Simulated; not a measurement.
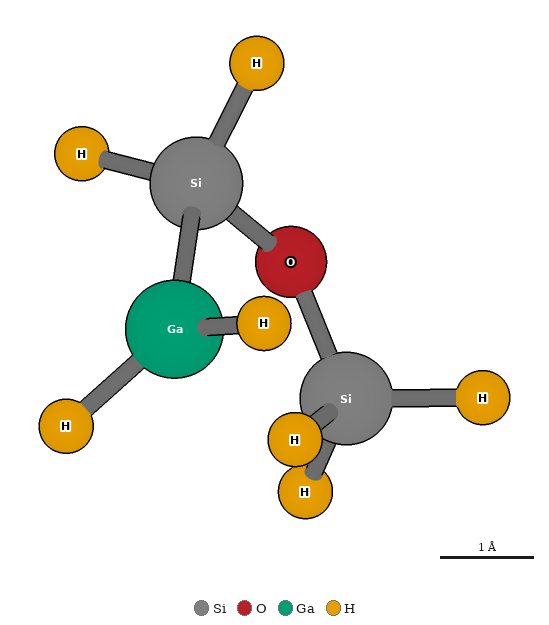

Figure 1. The input geometry (ball-and-stick view, seen at an oblique angle). Sticks mark near contacts. Bond lengths as drawn: Ga–H 1.57 Å, Ga–Si 2.43 Å, H–Si 1.48 to 1.53 Å and O–Si 1.63 to 1.68 Å.

## Molecular dynamics of GaSi2H7O (part 1 of 2)

System: GaSi2H7O, SMILES [SiH3]O[SiH2][GaH2].
Method: RKS PBE/6-31G*.

The geometry comes from this level: PBE0-D4/def2-TZVP.

**What the program printed**
```
Functional definition: PBE
  name "PBE"
  cite "Perdew, Burke & Ernzerhof, Phys. Rev. Lett. 77, 3865 (1996) doi:10.1103/PhysRevLett.77.3865"
  parent pbe
  parameter kappa = 0.804
  parameter beta = 0.06672455060314922
  exchange = pbe_x(kappa = kappa, mu = beta*pi^2/3)
  correlation = pbe_c(beta = beta)
1255 factors; their error is unknown
mean field evaluation 1: about -70262.0742 eV, gradient 6.1e1 eV
mean field evaluation 2: about -70172.6588 eV, gradient 1.8e2 eV
mean field evaluation 4: about -70268.1456 eV, gradient 1.2e1 eV
mean field evaluation 8: about -70268.2938 eV, gradient 2.1e-1 eV
mean field evaluation 16: about -70268.2159 eV, gradient 5.3e-5 eV
mean field -70268.21592499 eV, -2582.3093057360 hartree, gradient 5.3e-5 eV, S^2 0.000000; 0 other end points of the search recorded, 0 dependent functions left out
the calculation of the forces begins
reference -70268.21598271 eV, -2582.3093078570 hartree; 37, 37 occupied and 65, 65 virtual orbitals, 1255 factors
md step     0: t =     0.00 fs  T =  1000.0 K  F+E_penalty+E_count = -70268.21592499 eV  E_kin = 1.163340 eV  conserved = -70267.05258500 eV  (26 SCF iters)
these checks for a lower state are left out or cut short: starts, cluster_reference, orbital_swaps, neighbouring_geometries, increment
1255 factors; their error is unknown
mean field -70268.15975462 eV, -2582.3072415127 hartree, gradient 6.4e-5 eV, S^2 0.000000; 0 other end points of the search recorded, 0 dependent functions left out
[... from here on the field's lines of each further geometry are left out, up to the last ...]
md step     1: t =     1.00 fs  T =   953.4 K  F+E_penalty+E_count = -70268.15975462 eV  E_kin = 1.109150 eV  conserved = -70267.05060418 eV  (24 SCF iters)
md step     2: t =     2.00 fs  T =   849.1 K  F+E_penalty+E_count = -70268.03325536 eV  E_kin = 0.987735 eV  conserved = -70267.04552079 eV  (25 SCF iters)
md step     3: t =     3.00 fs  T =   748.2 K  F+E_penalty+E_count = -70267.91245828 eV  E_kin = 0.870426 eV  conserved = -70267.04203207 eV  (25 SCF iters)
md step     4: t =     4.00 fs  T =   693.6 K  F+E_penalty+E_count = -70267.84994642 eV  E_kin = 0.806886 eV  conserved = -70267.04306085 eV  (25 SCF iters)
md step     5: t =     5.00 fs  T =   676.9 K  F+E_penalty+E_count = -70267.83358894 eV  E_kin = 0.787473 eV  conserved = -70267.04611598 eV  (24 SCF iters)
md step     6: t =     6.00 fs  T =   662.3 K  F+E_penalty+E_count = -70267.81836341 eV  E_kin = 0.770502 eV  conserved = -70267.04786147 eV  (24 SCF iters)
md step     7: t =     7.00 fs  T =   624.9 K  F+E_penalty+E_count = -70267.77462495 eV  E_kin = 0.726944 eV  conserved = -70267.04768073 eV  (24 SCF iters)
md step     8: t =     8.00 fs  T =   562.6 K  F+E_penalty+E_count = -70267.70106529 eV  E_kin = 0.654536 eV  conserved = -70267.04652914 eV  (26 SCF iters)
md step     9: t =     9.00 fs  T =   488.2 K  F+E_penalty+E_count = -70267.61311554 eV  E_kin = 0.567944 eV  conserved = -70267.04517185 eV  (25 SCF iters)
md step    10: t =    10.00 fs  T =   419.4 K  F+E_penalty+E_count = -70267.53160567 eV  E_kin = 0.487847 eV  conserved = -70267.04375849 eV  (24 SCF iters)
md step    11: t =    11.00 fs  T =   375.6 K  F+E_penalty+E_count = -70267.47928212 eV  E_kin = 0.436935 eV  conserved = -70267.04234751 eV  (25 SCF iters)
md step    12: t =    12.00 fs  T =   375.4 K  F+E_penalty+E_count = -70267.47827534 eV  E_kin = 0.436661 eV  conserved = -70267.04161445 eV  (24 SCF iters)
md step    13: t =    13.00 fs  T =   426.7 K  F+E_penalty+E_count = -70267.53910190 eV  E_kin = 0.496394 eV  conserved = -70267.04270805 eV  (25 SCF iters)
md step    14: t =    14.00 fs  T =   514.5 K  F+E_penalty+E_count = -70267.64442812 eV  E_kin = 0.598567 eV  conserved = -70267.04586131 eV  (25 SCF iters)
md step    15: t =    15.00 fs  T =   600.2 K  F+E_penalty+E_count = -70267.74748278 eV  E_kin = 0.698202 eV  conserved = -70267.04928101 eV  (25 SCF iters)
md step    16: t =    16.00 fs  T =   644.5 K  F+E_penalty+E_count = -70267.79980758 eV  E_kin = 0.749740 eV  conserved = -70267.05006805 eV  (25 SCF iters)
md step    17: t =    17.00 fs  T =   641.1 K  F+E_penalty+E_count = -70267.79304460 eV  E_kin = 0.745823 eV  conserved = -70267.04722150 eV  (25 SCF iters)
md step    18: t =    18.00 fs  T =   623.9 K  F+E_penalty+E_count = -70267.76991021 eV  E_kin = 0.725781 eV  conserved = -70267.04412952 eV  (24 SCF iters)
md step    19: t =    19.00 fs  T =   627.6 K  F+E_penalty+E_count = -70267.77472444 eV  E_kin = 0.730147 eV  conserved = -70267.04457769 eV  (25 SCF iters)
the calculation of the forces begins
reference -70267.80175328 eV, -2582.2940852063 hartree; 37, 37 occupied and 65, 65 virtual orbitals, 1255 factors
1255 factors; their error is unknown
mean field evaluation 128: about -70267.8811 eV, gradient 1.1e-1 eV
mean field -70267.80169542 eV, -2582.2940830800 hartree, gradient 8.6e-5 eV, S^2 0.000000; 1 other end points of the search recorded, 0 dependent functions left out
the calculation of the forces begins
reference -70267.80175328 eV, -2582.2940852063 hartree; 37, 37 occupied and 65, 65 virtual orbitals, 1255 factors
md step    20: t =    20.00 fs  T =   648.8 K  F+E_penalty+E_count = -70267.80169542 eV  E_kin = 0.754770 eV  conserved = -70267.04692496 eV  (28 SCF iters)
```

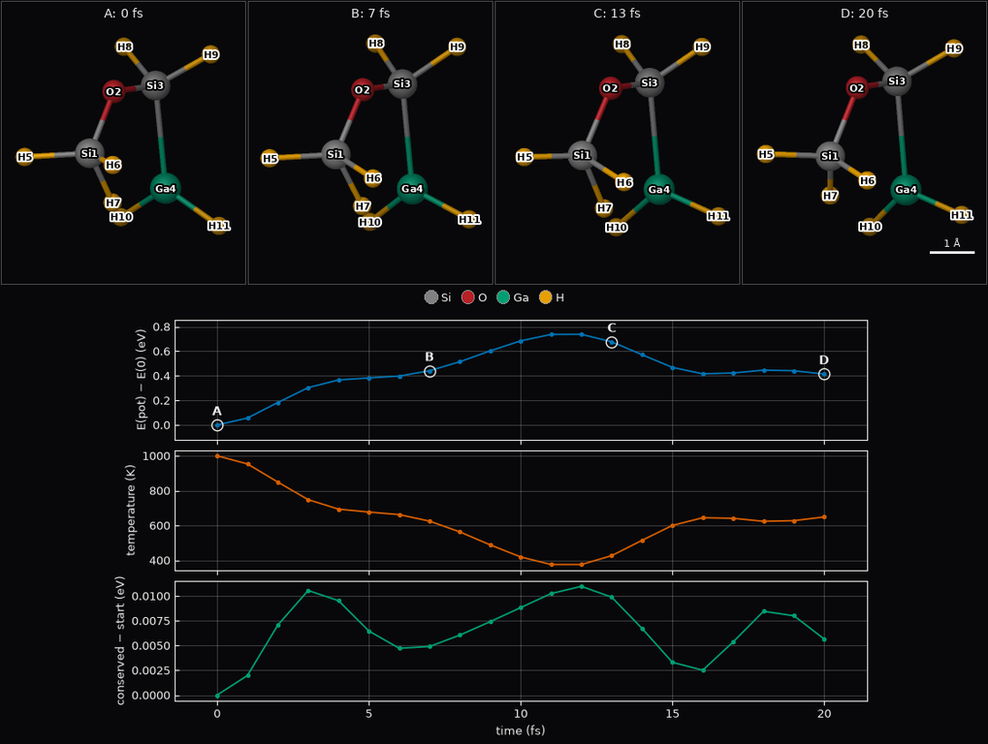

Figure 2. Frames of the molecular dynamics (ball-and-stick, seen at a tilt) above the curves, on which the letters mark them. The trajectory kept here has 21 frames over 20 fs. The temperature starts at 1000 K, ranges from 375 to 1000 K and averages 536 K over the second half. The potential energy ends 0.414 eV above its first value. The conserved quantity stays within 0.011 eV. After an unweighted best fit of the last frame on the first, the root-mean-square displacement is 0.35 Å, and H7 has moved furthest (0.69 Å).

```
Total energy: -70267.80175328 eV, -2582.2940852063 hartree
Atom 0 at    -0.980418     1.306386     0.105385 Å, force     1.895431     1.649192    -0.761814 eV/Å
Atom 1 at     0.720475     1.399424     0.348297 Å, force    -0.490029    -1.284914    -0.837100 eV/Å
Atom 2 at     1.666886    -0.099965     0.016833 Å, force    -1.100584     0.871225     0.299202 eV/Å
Atom 3 at    -0.255561    -1.745636    -0.255193 Å, force     1.177411     0.677328     0.479802 eV/Å
Atom 4 at    -1.563771     2.568052    -0.629945 Å, force     0.468178    -0.963506     0.332010 eV/Å
Atom 5 at    -1.592323     1.233746     1.391048 Å, force    -0.831978    -0.199996     1.219119 eV/Å
Atom 6 at    -1.338520     0.087723    -0.703974 Å, force    -0.152649    -0.374877    -0.132244 eV/Å
Atom 7 at     2.528515     0.109752    -1.222623 Å, force    -0.049312     0.062359     0.334868 eV/Å
Atom 8 at     2.571914    -0.265207     1.253803 Å, force    -0.298073    -0.024877    -0.569855 eV/Å
Atom 9 at    -0.892577    -2.290934    -1.524166 Å, force    -0.260594    -0.283423    -0.754267 eV/Å
Atom 10 at    -0.649049    -2.278658     1.150139 Å, force    -0.357801    -0.128511     0.390282 eV/Å
Dipole moment:    -0.150144    -0.087665    -0.113741 e Å
```

**Trajectory as extended XYZ (Å, eV, eV/Å), 21 frames, from step=0 to step=20**
```
11
Properties=species:S:1:pos:R:3:forces:R:3 step=0 time_fs=0.0 energy=-70268.21592 temperature=1000.0
Si   -0.9486    1.3780    0.1653   -0.6419   0.0149  -0.0259
O     0.6745    1.3001    0.2241    0.6160   0.7421   0.1422
Si    1.5629   -0.1133    0.0440    0.1442  -0.6211  -0.0907
Ga   -0.2139   -1.7466   -0.2635    0.0773   0.0014   0.0048
H    -1.4288    2.1901   -0.9760   -0.1407   0.1492  -0.2084
H    -1.5311    1.8512    1.4418   -0.1583   0.0870   0.2288
H    -1.4728   -0.0375   -0.0561   -0.1292  -0.1931  -0.0328
H     2.4917    0.0780   -1.1046    0.1905   0.0064  -0.1990
H     2.4092   -0.2744    1.2590    0.1745  -0.0539   0.2051
H    -0.7225   -2.1163   -1.7051   -0.0601  -0.0440  -0.1597
H    -0.8205   -2.5093    0.9710   -0.0723  -0.0888   0.1355
11
Properties=species:S:1:pos:R:3:forces:R:3 step=1 time_fs=1.0 energy=-70268.15976 temperature=953.4
Si   -0.9505    1.3745    0.1594   -0.2161   0.4092  -0.7628
O     0.6789    1.3032    0.2333    0.4755   0.7335   0.0263
Si    1.5673   -0.1111    0.0427    0.3087  -0.6566   0.0442
Ga   -0.2164   -1.7468   -0.2635    0.2969   0.1867   0.2319
H    -1.4644    2.2474   -0.9558    0.0805  -0.1661   0.0727
H    -1.5308    1.7692    1.4138   -0.4706   0.4467   1.0252
H    -1.4754   -0.0107   -0.0279   -0.2434  -0.6857  -0.2810
H     2.5140    0.0599   -1.1000    0.0981   0.0496  -0.1869
H     2.4427   -0.2691    1.2542   -0.0125  -0.0388   0.0525
H    -0.7279   -2.1190   -1.6758   -0.1737  -0.1188  -0.4740
H    -0.7990   -2.4895    0.9807   -0.1434  -0.1596   0.2520
11
Properties=species:S:1:pos:R:3:forces:R:3 step=2 time_fs=2.0 energy=-70268.03326 temperature=849.1
Si   -0.9524    1.3711    0.1532    0.1498   0.8611  -1.3137
O     0.6836    1.3068    0.2424    0.3185   0.7190  -0.0846
Si    1.5718   -0.1092    0.0414    0.4990  -0.6864   0.1438
Ga   -0.2189   -1.7471   -0.2635    0.4782   0.3444   0.4506
H    -1.4993    2.3031   -0.9349    0.2913  -0.4756   0.3129
H    -1.5351    1.6914    1.3956   -0.7144   0.6975   1.6590
H    -1.4803    0.0096   -0.0024   -0.3366  -1.1303  -0.5169
H     2.5372    0.0423   -1.0973   -0.0178   0.0896  -0.1450
H     2.4760   -0.2642    1.2499   -0.2004  -0.0232  -0.0935
H    -0.7350   -2.1228   -1.6511   -0.2754  -0.1886  -0.7455
H    -0.7788   -2.4712    0.9928   -0.1922  -0.2076   0.3328
11
Properties=species:S:1:pos:R:3:forces:R:3 step=3 time_fs=3.0 energy=-70267.91246 temperature=748.2
Si   -0.9542    1.3679    0.1465    0.2999   1.2449  -1.3848
O     0.6884    1.3108    0.2516    0.1476   0.6966  -0.1904
Si    1.5764   -0.1075    0.0401    0.6805  -0.7092   0.1968
Ga   -0.2213   -1.7472   -0.2634    0.5927   0.4512   0.6173
H    -1.5313    2.3543   -0.9110    0.4675  -0.7371   0.4741
H    -1.5462    1.6203    1.3932   -0.7598   0.7916   1.8486
H    -1.4885    0.0190    0.0182   -0.3632  -1.3920  -0.7135
H     2.5603    0.0256   -1.0959   -0.1436   0.1280  -0.0884
H     2.5075   -0.2596    1.2447   -0.3663  -0.0105  -0.2066
H    -0.7447   -2.1284   -1.6334   -0.3410  -0.2373  -0.9128
H    -0.7605   -2.4550    1.0081   -0.2143  -0.2264   0.3597
11
Properties=species:S:1:pos:R:3:forces:R:3 step=4 time_fs=4.0 energy=-70267.84995 temperature=693.6
Si   -0.9560    1.3652    0.1394    0.1659   1.4068  -0.8919
O     0.6934    1.3152    0.2606   -0.0325   0.6640  -0.2919
Si    1.5813   -0.1060    0.0389    0.8225  -0.7222   0.2036
Ga   -0.2237   -1.7473   -0.2633    0.6222   0.4915   0.6954
H    -1.5589    2.3984   -0.8825    0.5966  -0.9267   0.5452
H    -1.5646    1.5568    1.4086   -0.5636   0.7662   1.5043
H    -1.5001    0.0152    0.0319   -0.2921  -1.3760  -0.8528
H     2.5820    0.0101   -1.0954   -0.2643   0.1656  -0.0331
H     2.5354   -0.2550    1.2376   -0.4939  -0.0029  -0.2712
H    -0.7577   -2.1363   -1.6245   -0.3503  -0.2510  -0.9318
H    -0.7443   -2.4409    1.0268   -0.2107  -0.2153   0.3243
11
Properties=species:S:1:pos:R:3:forces:R:3 step=5 time_fs=5.0 energy=-70267.83359 temperature=676.9
Si   -0.9577    1.3630    0.1320   -0.1573   1.2642  -0.0252
O     0.6983    1.3200    0.2695   -0.2154   0.6185  -0.3903
Si    1.5864   -0.1048    0.0378    0.9004  -0.7208   0.1708
Ga   -0.2259   -1.7474   -0.2631    0.5681   0.4640   0.6743
H    -1.5807    2.4337   -0.8488    0.6727  -1.0314   0.5287
H    -1.5884    1.5006    1.4383   -0.2134   0.7011   0.8115
H    -1.5145   -0.0019    0.0375   -0.1308  -1.0911  -0.9313
H     2.6012   -0.0039   -1.0952   -0.3667   0.2021   0.0079
H     2.5586   -0.2505    1.2279   -0.5733  -0.0018  -0.2804
H    -0.7741   -2.1467   -1.6246   -0.2972  -0.2250  -0.7974
H    -0.7300   -2.4288    1.0486   -0.1870  -0.1798   0.2314
11
Properties=species:S:1:pos:R:3:forces:R:3 step=6 time_fs=6.0 energy=-70267.81836 temperature=662.3
Si   -0.9594    1.3612    0.1245   -0.4943   0.8600   0.9349
O     0.7031    1.3252    0.2781   -0.3945   0.5574  -0.4861
Si    1.5919   -0.1038    0.0367    0.8967  -0.6999   0.1064
Ga   -0.2281   -1.7474   -0.2627    0.4519   0.3833   0.5748
H    -1.5962    2.4590   -0.8101    0.6915  -1.0426   0.4308
H    -1.6142    1.4511    1.4758    0.1560   0.6475   0.0518
H    -1.5301   -0.0294    0.0342    0.0772  -0.6393  -0.9555
H     2.6169   -0.0158   -1.0949   -0.4407   0.2363   0.0259
H     2.5763   -0.2459    1.2154   -0.5989  -0.0078  -0.2331
H    -0.7932   -2.1591   -1.6322   -0.1928  -0.1659  -0.5471
H    -0.7176   -2.4185    1.0726   -0.1522  -0.1289   0.0973
11
Properties=species:S:1:pos:R:3:forces:R:3 step=7 time_fs=7.0 energy=-70267.77463 temperature=624.9
Si   -0.9613    1.3598    0.1174   -0.7074   0.3019   1.8051
O     0.7077    1.3308    0.2864   -0.5623   0.4785  -0.5795
Si    1.5977   -0.1031    0.0357    0.8014  -0.6549   0.0180
Ga   -0.2302   -1.7473   -0.2623    0.3069   0.2730   0.4350
H    -1.6050    2.4744   -0.7673    0.6485  -0.9514   0.2579
H    -1.6385    1.4078    1.5138    0.4556   0.6139  -0.5877
H    -1.5450   -0.0630    0.0217    0.2808  -0.1457  -0.9362
H     2.6284   -0.0256   -1.0944   -0.4804   0.2670   0.0166
H     2.5883   -0.2415    1.2008   -0.5687  -0.0212  -0.1319
H    -0.8143   -2.1732   -1.6451   -0.0597  -0.0883  -0.2413
H    -0.7066   -2.4094    1.0976   -0.1149  -0.0728  -0.0559
```

Timing: the run behind this (11 atoms in its input) took 22 s on 4 threads of Intel Xeon at 2.6 GHz. Command: `dft run in.yaml --threads 4 --pin off --events-out ev --progress --plain --max-ram 10444MiB`. The host was shared, so the time is rough. The program was a development build.
